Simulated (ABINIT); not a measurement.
## Beyond one shot: BN (Qingsongite)

Wanted: G0W0 and self-consistent gaps of BN (Qingsongite), with the cost of the cycles.

Program: ABINIT 10.8.3. Level of theory: LDA and many-body steps on it, plane waves. Results are calculated unless marked as measured.

### 1. Set-up

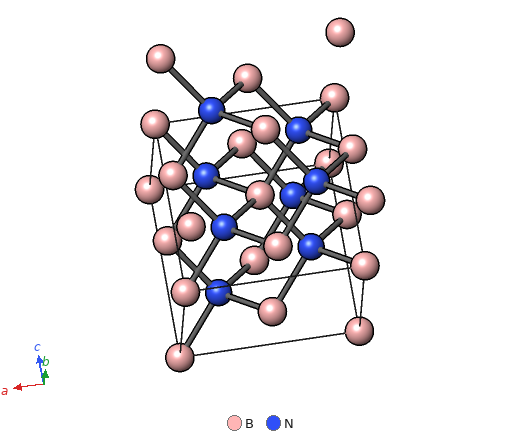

The cell as given, from a free direction (boron pink, nitrogen blue). 1×2×1 cells are drawn. This picture shows the conventional cell, with its axes. Bonds to atoms that aren't drawn are left out. Some periodic images of atoms are drawn too.

The cell and positions come from the Crystallography Open Database and are kept as given unless a step says otherwise.

### 2. Empty states on the mesh, 6×6×6 mesh, 56 bands

This step: ABINIT 10.8.3; DFT, LDA, plane waves, norm-conserving pseudopotentials.

The sums over transitions need many empty states on a uniform mesh; this step solves for them.

The input, run.abi:

```
acell 3*1.0 Angstrom
rprim 
  -0.000000000000 1.807500000000 1.807500000000
  1.807500000000 0.000000000000 1.807500000000
  1.807500000000 1.807500000000 -0.000000000000
ntypat 2
znucl 5 7
natom 2
typat 1 2
xred 
  0.000000000000 0.000000000000 0.000000000000
  0.250000000000 0.250000000000 0.250000000000
pp_dirpath "pseudos"
pseudos "B.upf, N.upf"
ecut 36
ngkpt 6 6 6
nshiftk 1
shiftk 0 0 0
kptopt 1
chksymbreak 0
irdden 1
istwfk *1
nband 56
prtvol 0
optdriver 6
gwr_task "HDIAGO"
paral_kgb 0
occopt 1
indata_prefix "in"
outdata_prefix "out"
tmpdata_prefix "tmp"
```

The run is started by

```console
> OMP_NUM_THREADS=1 mpirun -n 4 abinit run.abi > log
```

What it wrote:

```text
.Version 10.8.3 of ABINIT. v10.8.2 released Aug 2026.

 Symmetries : space group F-4 3 m (#216); Bravais cF (face-center cubic)
[... echo of the input left out ...]
== DATASET  1 ==================================================================
-   mpi_nproc: 4, omp_nthreads: 1 (-1 if OMP is not activated)

--- !DatasetInfo
iteration_state: {dtset: 1, }
dimensions: {natom: 2, nkpt: 16, mband: 56, nsppol: 1, nspinor: 1, nspden: 1, mpw: 869, }
cutoff_energies: {ecut:  36.0, pawecutdg:  -1.0, }
[...]
Indirect band gap semiconductor
 Fundamental gap:     4.420 (eV)
   VBM:     8.006 (eV) at k: [ 0.0000E+00,  0.0000E+00,  0.0000E+00]
   CBM:    12.426 (eV) at k: [ 5.0000E-01,  5.0000E-01,  0.0000E+00]
 Direct gap:         8.748 (eV) at k: [ 0.0000E+00,  0.0000E+00,  0.0000E+00]

== END DATASET(S) ==============================================================
================================================================================

 -outvars: echo values of variables after computation  --------
           etotal      0.0000000000E+00
            nband          56
             nkpt          16
          spgroup         216
 [... the other variables as echoed above ...]

 Calculation completed.
```

Elapsed: 7.3 s, on 4 MPI ranks of Arm Neoverse N1, shared host; peak memory 0.37 GiB; 29 s of CPU time.

Numbers from this step:

```yaml
gap: 4.420 eV
k_of_the_valence_top: 0, 0, 0
k_of_the_conduction_bottom: 0.5, 0.5, 0
least_direct_gap: 8.748 eV
k_points_computed: 16
lowest_point_of_the_top_converged_band_above_the_valence_top: 110.4732 eV
```

On this mesh the gap is 4.420 eV.

The density comes from a self-consistent run that is not shown.

### 3. Screening, 6×6×6 mesh, 48 bands, screening to 264 eV

The RPA dielectric matrix is built and inverted for each q.

This step: RPA screening on LDA, plane waves, norm-conserving pseudopotentials.

Changes to run.abi since step 2:

```diff
@@ -20,10 +20,11 @@
 chksymbreak 0
-irdden 1
 istwfk *1
-nband 56
-prtvol 0
-optdriver 6
-gwr_task "HDIAGO"
-paral_kgb 0
 occopt 1
+irdwfk 1
+optdriver 3
+nband 48
+ecuteps 9.7
+inclvkb 2
+awtr 1
+symchi 1
 indata_prefix "in"
```

What it wrote:

```text
.Version 10.8.3 of ABINIT. v10.8.2 released Aug 2026.

 Symmetries : space group F-4 3 m (#216); Bravais cF (face-center cubic)
[... echo of the input left out ...]
== DATASET  1 ==================================================================
-   mpi_nproc: 4, omp_nthreads: 1 (-1 if OMP is not activated)

--- !DatasetInfo
iteration_state: {dtset: 1, }
dimensions: {natom: 2, nkpt: 16, mband: 48, nsppol: 1, nspinor: 1, nspden: 1, mpw: 869, }
cutoff_energies: {ecut:  36.0, pawecutdg:  -1.0, }
electrons: {nelect:   8.00000000E+00, charge:   0.00000000E+00, occopt:   1.00000000E+00, tsmear:   1.00000000E-02, }

 SCREENING: Calculation of the susceptibility and dielectric matrices

 Based on a program developped by R.W. Godby, V. Olevano, G. Onida, and L. Reining.
 Incorporated in ABINIT by V. Olevano, G.-M. Rignanese, and M. Torrent.
.Using double precision arithmetic ; gwpc =  8

[... cell and pseudopotentials left out ...]
--------------------------------------------------------------------------------

 ==== K-mesh for the wavefunctions ====
 Number of points in the irreducible wedge :    16
[... list of points left out ...]
 Together with 24 symmetry operations and time-reversal symmetry
 yields   216 points in the full Brillouin Zone.

 ==== Q-mesh for the screening function ====
 Number of points in the irreducible wedge :    16
[... list of points left out ...]
 Together with 24 symmetry operations and time-reversal symmetry
 yields   216 points in the full Brillouin Zone.

 setmesh: FFT mesh size selected  =    20x   20x   20
          total number of points  =         8000

 vcoul_init : cutoff-mode = AUXILIARY_FUNCTION
 q-points for optical limit:   1
     1)      0.000010    0.000020    0.000030

- screening: taking advantage of time-reversal symmetry
- Maximum band index for partially occupied states nbvw = 4
- Remaining bands to be divided among processors   nbcw = 44
- Number of bands treated by each node ~11

 Number of electrons calculated from density =    8.0000; Expected =    8.0000
 average of density, n =  0.100376
 r_s =    1.3348
 omega_plasma =   30.5612 [eV]

 calculating chi0 at frequencies [eV] :
  1    0.000000E+00    0.000000E+00
  2    0.000000E+00    3.056116E+01

--------------------------------------------------------------------------------
  q-point number  1        q = ( 0.000000, 0.000000, 0.000000) [r.l.u.]
--------------------------------------------------------------------------------
[... chi0 elements left out ...]
 For q-point:  0.000010 0.000020 0.000030
  dielectric constant =   4.4328
  dielectric constant without local fields =   4.7895

  Average fulfillment of the sum rule on Im[epsilon] for q-point    1 :     79.92  [%]
[... wings left out ...]
  q-point number  2        q = ( 0.166667, 0.000000, 0.000000) [r.l.u.]
--------------------------------------------------------------------------------
[... chi0 elements left out ...]
  Average fulfillment of the sum rule on Im[epsilon] for q-point    2 :     94.13  [%]

 [... 14 further q-points ...]
```

Run time: 15 s. Hardware: 4 MPI ranks; peak memory 0.39 GiB; 58 s of CPU time.

Numbers from this step:

* ε∞ with local fields, on this mesh, along the program's q direction: 4.433
* the same without local fields: 4.790
* plasma frequency: 30.56 eV
* plane waves in the screening matrix: 113

Local fields lower ε∞ by 7 %. On a Γ-centred mesh this coarse the value itself is usually too large, while a short band sum pulls it down.

### 4. G0W0

The self-energy is evaluated for the states that the input lists, and the levels follow from it, in one-shot runs by the linearised quasiparticle equation.

This step: G0W0 on LDA, plane waves, norm-conserving pseudopotentials.

Changes to run.abi since step 3:

```diff
@@ -23,8 +23,19 @@
 irdwfk 1
-optdriver 3
+optdriver 4
 nband 48
+gwcalctyp 0
+ecutsigx 36
+symsigma 1
+nkptgw 3
+kptgw 
+  0.0000000000 0.0000000000 0.0000000000
+  0.5000000000 0.5000000000 0.0000000000
+  0.5000000000 0.0000000000 0.0000000000
+bdgw 
+  2 7
+  3 6
+  3 7
 ecuteps 9.7
-inclvkb 2
-awtr 1
-symchi 1
+irdscr 1
+ppmodel 1
 indata_prefix "in"
```

What it wrote:

```text
.Version 10.8.3 of ABINIT. v10.8.2 released Aug 2026.

 Symmetries : space group F-4 3 m (#216); Bravais cF (face-center cubic)
[... echo of the input left out ...]
== DATASET  1 ==================================================================
-   mpi_nproc: 4, omp_nthreads: 1 (-1 if OMP is not activated)

--- !DatasetInfo
iteration_state: {dtset: 1, }
dimensions: {natom: 2, nkpt: 16, mband: 48, nsppol: 1, nspinor: 1, nspden: 1, mpw: 869, }
cutoff_energies: {ecut:  36.0, pawecutdg:  -1.0, }
electrons: {nelect:   8.00000000E+00, charge:   0.00000000E+00, occopt:   1.00000000E+00, tsmear:   1.00000000E-02, }

 SIGMA: Calculation of the GW corrections

 Based on a program developped by R.W. Godby, V. Olevano, G. Onida, and L. Reining.
 Incorporated in ABINIT by V. Olevano, G.-M. Rignanese, and M. Torrent.
.Using double precision arithmetic ; gwpc =  8

[... cell and pseudopotentials left out ...]
--------------------------------------------------------------------------------

 ==== K-mesh for the wavefunctions ====
 Number of points in the irreducible wedge :    16
[... list of points left out ...]
 Together with 24 symmetry operations and time-reversal symmetry
 yields   216 points in the full Brillouin Zone.

 ==== Q-mesh for screening function ====
 Number of points in the irreducible wedge :    16
[... list of points left out ...]
 Together with 24 symmetry operations and time-reversal symmetry
 yields   216 points in the full Brillouin Zone.

 vcoul_init : cutoff-mode = AUXILIARY_FUNCTION
 q-points for optical limit:   1
     1)      0.000010    0.000020    0.000030
 setmesh: FFT mesh size selected  =    25x   25x   25
          total number of points  =        15625

 Number of electrons calculated from density =    8.0000; Expected =    8.0000
 average of density, n =  0.100376
 r_s =    1.3348
 omega_plasma =   30.5612 [eV]

 === KS Band Gaps ===
  >>>> For spin  1
   Minimum direct gap =   8.7475 [eV], located at k-point      :   0.0000  0.0000  0.0000
   Fundamental gap    =   4.4200 [eV], Top of valence bands at :   0.0000  0.0000  0.0000
                                       Bottom of conduction at :   0.5000  0.5000  0.0000
 SIGMA fundamental parameters:
 PLASMON POLE MODEL  1
 number of plane-waves for SigmaX                  869
 number of plane-waves for SigmaC and W            113
 number of plane-waves for wavefunctions           869
 number of bands                                    48
 number of independent spin polarizations            1
 number of spinorial components                      1
 number of k-points in IBZ                          16
 number of q-points in IBZ                          16
 number of symmetry operations                      24
 number of k-points in BZ                          216
 number of q-points in BZ                          216
 number of frequencies for dSigma/dE                 9
 frequency step for dSigma/dE [eV]                0.25
 number of omega for Sigma on real axis              0
 max omega for Sigma on real axis  [eV]           0.00
 zcut for avoiding poles [eV]                     0.10

 EPSILON^-1 parameters (SCR file):
 dimension of the eps^-1 matrix on file            113
 dimension of the eps^-1 matrix used               113
 number of plane-waves for wavefunctions           869
 number of bands                                    48
 number of q-points in IBZ                          16
 number of frequencies                               2
 number of real frequencies                          1
 number of imag frequencies                          1

 matrix elements of self-energy operator (all in [eV])

 Perturbative Calculation

--- !SelfEnergy_ee
iteration_state: {dtset: 1, }
kpoint     : [   0.000,    0.000,    0.000, ]
spin       : 1
KS_gap     :    8.748
QP_gap     :   10.922
Delta_QP_KS:    2.174
data: !SigmaeeData |
     Band     E0 <VxcDFT>   SigX SigC(E0)      Z dSigC/dE  Sig(E)    E-E0       E
        2   8.006 -18.334 -22.055   2.685   0.827  -0.210 -19.190  -0.856   7.150
        3   8.006 -18.334 -22.055   2.685   0.827  -0.210 -19.190  -0.856   7.150
        4   8.006 -18.334 -22.055   2.685   0.827  -0.210 -19.190  -0.856   7.150
        5  16.753 -13.840  -7.141  -5.134   0.842  -0.188 -12.522   1.318  18.071
        6  16.753 -13.840  -7.141  -5.134   0.842  -0.188 -12.522   1.318  18.071
        7  16.753 -13.840  -7.141  -5.134   0.842  -0.188 -12.522   1.318  18.071

--- !SelfEnergy_ee
iteration_state: {dtset: 1, }
kpoint     : [   0.500,    0.500,    0.000, ]
spin       : 1
KS_gap     :    9.351
QP_gap     :   11.502
Delta_QP_KS:    2.151
data: !SigmaeeData |
     Band     E0 <VxcDFT>   SigX SigC(E0)      Z dSigC/dE  Sig(E)    E-E0       E
[...]
--- !SelfEnergy_ee
iteration_state: {dtset: 1, }
kpoint     : [   0.500,    0.000,    0.000, ]
spin       : 1
KS_gap     :   12.216
QP_gap     :   14.229
Delta_QP_KS:    2.012
data: !SigmaeeData |
     Band     E0 <VxcDFT>   SigX SigC(E0)      Z dSigC/dE  Sig(E)    E-E0       E
[...]
5  18.271 -14.773  -8.158  -5.448   0.832  -0.203 -13.803   0.970  19.241
        6  18.648 -14.038  -6.915  -5.431   0.838  -0.193 -12.620   1.418  20.066
        7  18.648 -14.038  -6.915  -5.431   0.838  -0.193 -12.620   1.418  20.066

== END DATASET(S) ==============================================================
================================================================================

 -outvars: echo values of variables after computation  --------
           etotal      0.0000000000E+00
            nband          48
             nkpt          16
          spgroup         216
 [... the other variables as echoed above ...]

 Calculation completed.
```

Elapsed: 7.8 s, on 4 MPI ranks; peak memory 0.44 GiB.

This step gave:

- G0W0 gap on the points computed: 6.165 eV
- starting gap on the mesh: 4.420 eV
- k of the valence top: 0, 0, 0
- k of the conduction bottom: 0.5, 0.5, 0
- Z at the valence top: 0.827
- Z at the conduction bottom: 0.853
- least direct G0W0 gap on the computed points: 10.92 eV

The gap on the mesh goes from 4.42 eV to 6.16 eV, a correction of +1.74 eV.

### 5. QSGW, cycle 1

This step: QSGW on LDA, plane waves, norm-conserving pseudopotentials.

Changes to run.abi since step 4:

```diff
@@ -25,14 +25,40 @@
 nband 48
-gwcalctyp 0
+gwcalctyp 28
 ecutsigx 36
-symsigma 1
-nkptgw 3
+symsigma 0
+nkptgw 16
 kptgw 
   0.0000000000 0.0000000000 0.0000000000
+  0.1666666667 0.0000000000 0.0000000000
+  0.3333333333 0.0000000000 0.0000000000
+  0.5000000000 0.0000000000 0.0000000000
+  0.1666666667 0.1666666667 0.0000000000
+  0.3333333333 0.1666666667 0.0000000000
+  0.5000000000 0.1666666667 0.0000000000
+  -0.3333333333 0.1666666667 0.0000000000
+  -0.1666666667 0.1666666667 0.0000000000
+  0.3333333333 0.3333333333 0.0000000000
+  0.5000000000 0.3333333333 0.0000000000
+  -0.3333333333 0.3333333333 0.0000000000
   0.5000000000 0.5000000000 0.0000000000
-  0.5000000000 0.0000000000 0.0000000000
+  0.5000000000 0.3333333333 0.1666666667
+  -0.3333333333 0.3333333333 0.1666666667
+  -0.3333333333 0.5000000000 0.1666666667
 bdgw 
-  2 7
-  3 6
-  3 7
+  1 14
+  1 14
+  1 14
+  1 14
+  1 14
+  1 14
+  1 14
+  1 14
+  1 14
+  1 14
+  1 14
+  1 14
+  1 14
+  1 14
+  1 14
+  1 14
 ecuteps 9.7
@@ -40,2 +66,3 @@
 ppmodel 1
+rhoqpmix 0.3
 indata_prefix "in"
```

What it wrote:

```text
.Version 10.8.3 of ABINIT. v10.8.2 released Aug 2026.

 Symmetries : space group F-4 3 m (#216); Bravais cF (face-center cubic)
[... echo of the input left out ...]
== DATASET  1 ==================================================================
-   mpi_nproc: 4, omp_nthreads: 1 (-1 if OMP is not activated)

--- !DatasetInfo
iteration_state: {dtset: 1, }
dimensions: {natom: 2, nkpt: 16, mband: 48, nsppol: 1, nspinor: 1, nspden: 1, mpw: 869, }
cutoff_energies: {ecut:  36.0, pawecutdg:  -1.0, }
electrons: {nelect:   8.00000000E+00, charge:   0.00000000E+00, occopt:   1.00000000E+00, tsmear:   1.00000000E-02, }

 SIGMA: Calculation of the GW corrections

 Based on a program developped by R.W. Godby, V. Olevano, G. Onida, and L. Reining.
 Incorporated in ABINIT by V. Olevano, G.-M. Rignanese, and M. Torrent.
.Using double precision arithmetic ; gwpc =  8

[... cell and pseudopotentials left out ...]
--------------------------------------------------------------------------------

 ==== K-mesh for the wavefunctions ====
 Number of points in the irreducible wedge :    16
[... list of points left out ...]
 Together with 24 symmetry operations and time-reversal symmetry
 yields   216 points in the full Brillouin Zone.

 ==== Q-mesh for screening function ====
 Number of points in the irreducible wedge :    16
[... list of points left out ...]
 Together with 24 symmetry operations and time-reversal symmetry
 yields   216 points in the full Brillouin Zone.

 vcoul_init : cutoff-mode = AUXILIARY_FUNCTION
 q-points for optical limit:   1
     1)      0.000010    0.000020    0.000030
 setmesh: FFT mesh size selected  =    25x   25x   25
          total number of points  =        15625

 Number of electrons calculated from density =    8.0000; Expected =    8.0000
[...]
QP_gap     :   16.955
Delta_QP_KS:    3.045
data: !SigmaeeData |
     Band     E_DFT   <VxcDFT>   E(N-1)  <Hhartree>   SigX  SigC[E(N-1)]    Z     dSigC/dE  Sig[E(N)]  DeltaE  E(N)_pert E(N)_diago
[...]
--- !SelfEnergy_ee
iteration_state: {dtset: 1, }
kpoint     : [  -0.333,    0.500,    0.167, ]
spin       : 1
KS_gap     :   13.901
QP_gap     :   16.854
Delta_QP_KS:    2.953
data: !SigmaeeData |
     Band     E_DFT   <VxcDFT>   E(N-1)  <Hhartree>   SigX  SigC[E(N-1)]    Z     dSigC/dE  Sig[E(N)]  DeltaE  E(N)_pert E(N)_diago
[...]
13    50.487   -13.895    50.487    64.382    -4.238   -10.768     1.000     0.000   -15.006    -1.111    49.375    49.548
       14    52.229   -12.785    52.229    65.014    -3.371   -11.476     1.000     0.000   -14.847    -2.063    50.166    50.455

 New Fermi energy :        3.755430E-01 Ha ,    1.021905E+01 eV
 New Exchange energy :    -3.376249E+00 Ha ,   -9.187243E+01 eV

 === QP Band Gaps ===
  >>>> For spin  1
   Minimum direct gap =  11.3515 [eV], located at k-point      :   0.0000  0.0000  0.0000
   Fundamental gap    =   6.5042 [eV], Top of valence bands at :   0.0000  0.0000  0.0000
                                       Bottom of conduction at :   0.5000  0.5000  0.0000

 writing QP data on file : out_QPS

 Convergence of QP corrections
 >>>>> For spin  1 <<<<<
.  kptgw no:  1; Maximum DeltaE = (  -2.499   0.018) for band index:  1
.  kptgw no:  2; Maximum DeltaE = (  -2.486   0.023) for band index:  1
.  kptgw no:  3; Maximum DeltaE = (  -2.507   0.020) for band index:  1
[...]
.  kptgw no: 15; Maximum DeltaE = (  -2.481   0.025) for band index:  1
.  kptgw no: 16; Maximum DeltaE = (  -2.063  -2.568) for band index: 14

== END DATASET(S) ==============================================================
================================================================================

 -outvars: echo values of variables after computation  --------
           etotal      0.0000000000E+00
            nband          48
             nkpt          16
          spgroup         216
 [... the other variables as echoed above ...]

 Calculation completed.
```

Elapsed: 4.1 min, on 4 MPI ranks; peak memory 0.67 GiB; 16 min of CPU time.

Numbers from this step:

```yaml
quasiparticle_gap_on_the_mesh: 6.504 eV
gap_of_the_density_functional_on_the_mesh: 4.420 eV
k_of_the_valence_top: 0, 0, 0
k_of_the_conduction_bottom: 0.5, 0.5, 0
z_at_the_valence_top: 1
z_at_the_conduction_bottom: 1
least_direct_quasiparticle_gap_on_the_computed_points: 11.35 eV
```

Against G0W0 in ABINIT (6×6×6 mesh, 48 bands, screening to 264 eV, Godby-Needs plasmon pole), the gap moves by +0.339 eV.

(Continued in part 2 of 3.)

[Paths, hosts, dates, memory and timing lines, banners, echoed tables and standing remarks are left out of the program output.]

[Logs are printed without paths, hosts, clocks, repeated set-up lines and the standing remarks that a program may print on its own settings, such as how far it seeks lower states.]

[Runs of the session that timed out or met a known fault of the program may be left out.]

[Hosts, paths, dates, database ids (printed as entryN), source tags and the programs' standing remarks are cut or masked in the printed files.]

[G0W0 gaps are taken among the corrected bands and points alone; a level outside them can change the order at an edge.]

[Where the unnamed code stands beside ABINIT at settings called matched, ABINIT's density can come from a denser mesh and the files from another edition; pairs whose starting gaps differed by over 0.03 eV were left out, so agreement reads better than it is.]
